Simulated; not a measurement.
# CaPb: what the electrons do

Space group P4/mmm. The cell comes from a database of computed structures, not from a measurement.

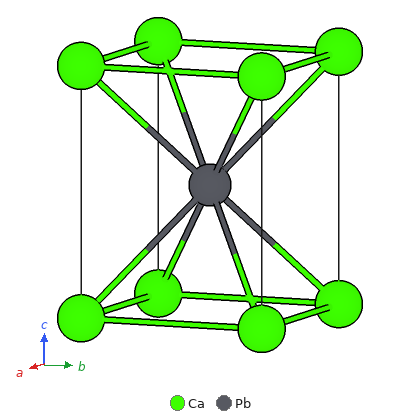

The conventional cell.

```cif
data_structure
_symmetry_space_group_name_H-M 'P 1'
_symmetry_Int_Tables_number 1
_cell_length_a 3.5666
_cell_length_b 3.5666
_cell_length_c 4.6275
_cell_angle_alpha 90.000
_cell_angle_beta 90.000
_cell_angle_gamma 90.000
_cell_volume 58.87
loop_
_atom_site_label
_atom_site_type_symbol
_atom_site_fract_x
_atom_site_fract_y
_atom_site_fract_z
_atom_site_occupancy
Ca1 Ca 0.00000 0.00000 0.00000 1
Pb1 Pb 0.50000 0.50000 0.50000 1
```

These are results of DFT PBE, scalar-relativistic, plane waves, PAW, not measurements.

Core electrons are frozen (PAW), so the maps are meaningful between the atoms, not at the nuclei.

### 1. Bonding charge

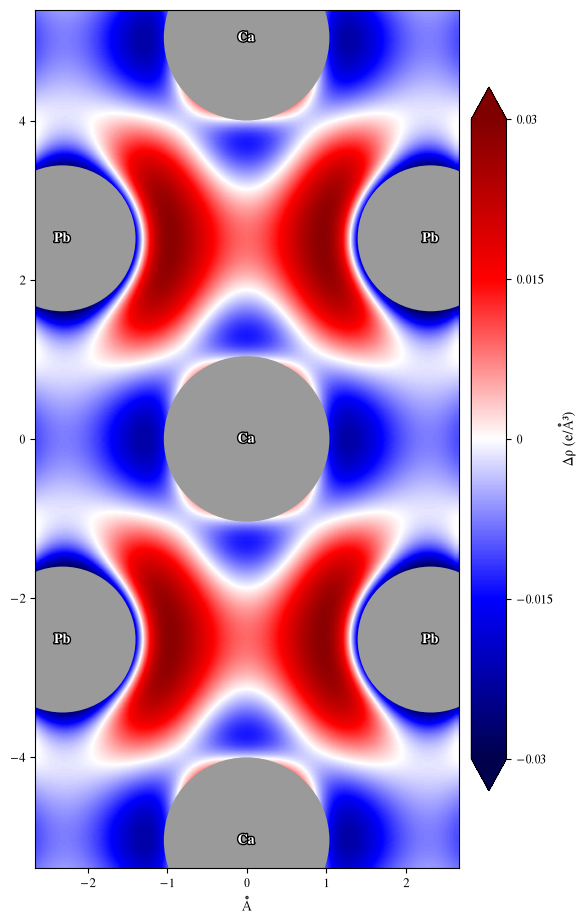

Density of the crystal less the sum of free-atom densities: a map on the (11̄0) plane of the conventional cell, with grey discs over the atomic cores. Cores are masked to 1.0 Å (Ca) and 0.9 Å (Pb).

Read the map: where is density gained and where lost?

Ca–Pb (3.42 Å): Δρ is +0.009 e/Å³ at the midpoint.
- Ca–Ca (3.57 Å): Δρ is −0.03 e/Å³ at the midpoint (this contact isn't in the plane drawn).
- Pb–Pb (3.57 Å): Δρ is +0.013 e/Å³ at the midpoint (this contact isn't in the plane drawn).
- Over the whole cell, outside the masked cores, the largest gain, 0.03 e/Å³, lies 1.4 Å from a lead nucleus, and the largest loss, 0.03 e/Å³, lies 1.4 Å from a calcium nucleus.
- In all about 0.17 e an atom is rearranged against the free atoms.
- Bader charges: Ca +1.23 and Pb −1.23 e. Among metals such charges hang on how the charge between the atoms is shared out.

### 2. States by energy

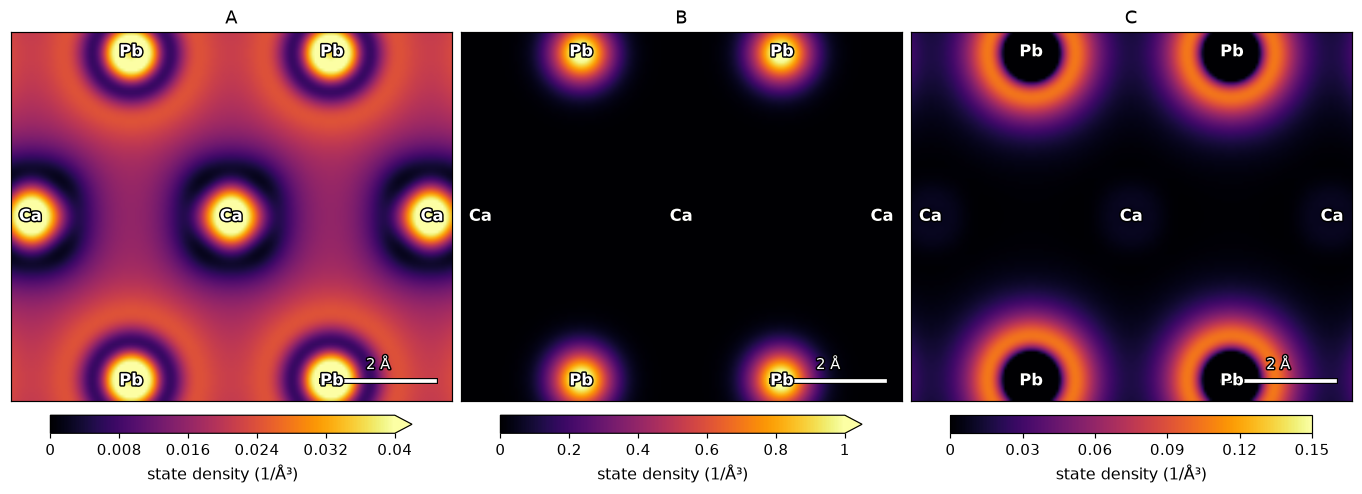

CaPb: densities of the states in three energy windows, on the (101) plane of the conventional cell.

Match the panels to the energy ranges (zero at the Fermi level): −16.73 to −16.33 eV, −9.9 to −6.4 eV and −4.2 to −2.8 eV.

Panel A: −4.2 to −2.8 eV, the lower third of the occupied valence band, mainly Pb 6p (75 %) and Ca 4s (20 %).
Panel B: −16.73 to −16.33 eV, a separate group of bands (semicore or deep states), mainly Pb 5d (over 95 %).
Panel C: −9.9 to −6.4 eV, a separate group of bands, mainly Pb 6s (85 %).
The characters are Löwdin shares on a minimal set of atomic orbitals. At the bottom of an sp band the diffuse p orbitals of such a set take a share of s-like charge between the atoms, so the p share there is overstated.

### 3. Moving an atom

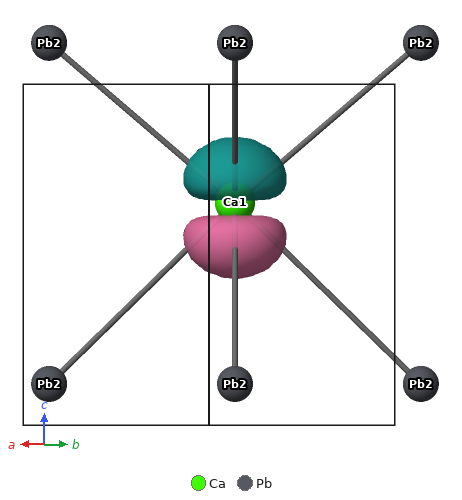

CaPb: one atom of the 2-atom cell (and its periodic copies) was moved a little. Density after less density before, teal at +0.4 and pink at −0.4 e/Å³, seen along [110]; cell a = 3.57 Å, b = 3.57 Å, c = 4.63 Å, α = 90.00°, β = 90.00°, γ = 90.00°. The lobes lie largely inside the PAW sphere, where the density is a smoothed one.

Find the displaced atom and its direction.

Ca1 moved towards the teal lobe, upwards in the picture. In the run the shift was 0.15 Å along [0 0 1] in the axes of the cell drawn.

What restoring force does the calculation give for this move?

The force on it changes by 0.50 eV/Å along the move, against it: a stiffness of about 3.3 eV/Å² for this sublattice shift.

Run times: 13 s (base cell), 8.2 s (state densities) and 17 s (moved atom), on 1 thread of Arm Neoverse V2, with other jobs on the host.
